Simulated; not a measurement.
CH2BNaSi: single-point calculation

- system: CH2BNaSi
- method: RKS r2SCAN-D4/def2-TZVPP

The geometry comes from this level: PBE0-D4/def2-TZVP.

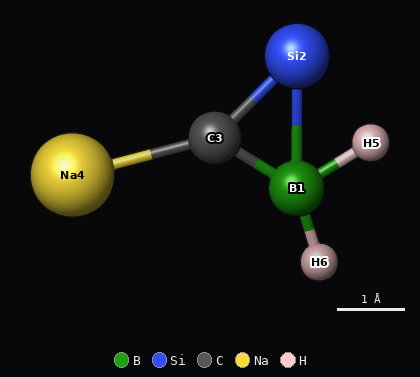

*The input geometry (ball-and-stick view, seen at a tilt; atoms are numbered from 1 in the order of the input). Sticks mark near contacts.*

**The input**
```yaml
crystal:
  periodic: [false, false, false]
  atoms:
    - {symbol: B, position_ang: [0.172492, -0.889410, 0.485760]}
    - {symbol: Si, position_ang: [-1.081006, -1.965329, -0.720035]}
    - {symbol: C, position_ang: [-0.555619, -0.278502, -0.635682]}
    - {symbol: Na, position_ang: [-0.635774, 1.797070, -1.444373]}
    - {symbol: H, position_ang: [-0.033288, -2.181204, 0.667609]}
    - {symbol: H, position_ang: [0.944696, -0.573560, 1.346894]}
basis:
  gaussian: {orbitals: def2-TZVPP}
hamiltonian: {xc: r2scan, dispersion: d4}
```

Machine: 2 threads of Arm Neoverse V1, 23 GiB of memory available, shared host.

Launched with:
```bash
dft run in.yaml --threads 2 --pin off --events-out ev --progress --plain --max-ram 4352MiB
```

**Output**
```
Functional definition: r2SCAN
  name "r2SCAN"
  cite "Furness, Kaplan, Ning, Perdew & Sun, J. Phys. Chem. Lett. 11, 8208 (2020) doi:10.1021/acs.jpclett.0c02405"
  cite "Furness, Kaplan, Ning, Perdew & Sun, J. Phys. Chem. Lett. 11, 9248 (2020) doi:10.1021/acs.jpclett.0c03077"
  parent r2scan
  parameter k0 = 0.174
  parameter k1 = 0.065
  parameter a1 = 4.9479
  exchange = r2scan_x(k0 = k0, k1 = k1, a1 = a1)
  correlation = r2scan_c
1032 factors; their error is unknown
mean field evaluation 1: about -14019.5426 eV, gradient 7.6e1 eV
mean field evaluation 2: about -13906.9340 eV, gradient 1.5e2 eV
mean field evaluation 4: about -14034.8502 eV, gradient 1.6e1 eV
mean field evaluation 8: about -14035.6501 eV, gradient 2.0e-1 eV
mean field evaluation 16: about -14035.6282 eV, gradient 4.0e-4 eV
mean field -14035.62815792 eV, -515.7998211132 hartree, gradient 6.2e-5 eV, S^2 0.000000; 0 other end points of the search recorded, 0 dependent functions left out
reference -14035.62817521 eV, -515.7998217484 hartree; 19, 19 occupied and 145, 145 virtual orbitals, 1032 factors
Total energy: -14035.65886519 eV, -515.8009495844 hartree
```

**Key numbers**

```csv
quantity,value
outcome,converged
total energy,−14035.6589 eV
mean-field energy,−14035.6282 eV
dispersion energy,−0.0307 eV
SCF solution under orbital rotations,stable
wall time,4.9 s (CPU time 9.3 s)
peak memory,0.21 GiB
```
